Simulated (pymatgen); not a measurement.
# HgF₂: powder lines when the lattice is scaled

HgF₂, cubic, space group Fm3̄m (No. 225), a = 5.540 Å. Kinematic patterns for Cu Kα radiation (1.5418 Å), computed for this cell and for copies with all axes scaled by −2.0 % and +0.5 %.

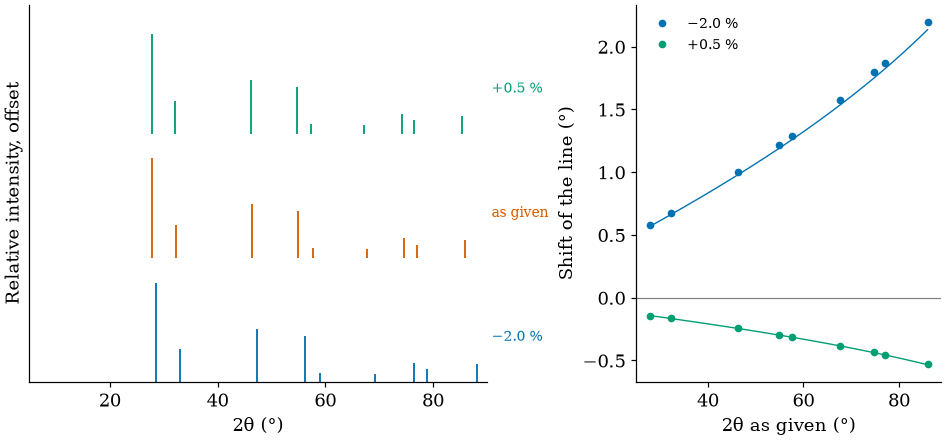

When every axis shrinks by 2.0 %, (111) at 27.89° moves by 0.58° and (422) at 85.96° by 2.20°. Differentiating Bragg's law gives Δ(2θ) = −2 tan θ · Δd/d (the curves on the right), so the same strain shifts lines at high angles most. That's why lattice constants are best taken from them.

Measured cost of the runs behind these results (pymatgen, X-ray powder pattern, HgF2): 3 runs, 1.5 s each, on 1 thread of Arm Neoverse V1, shared host.
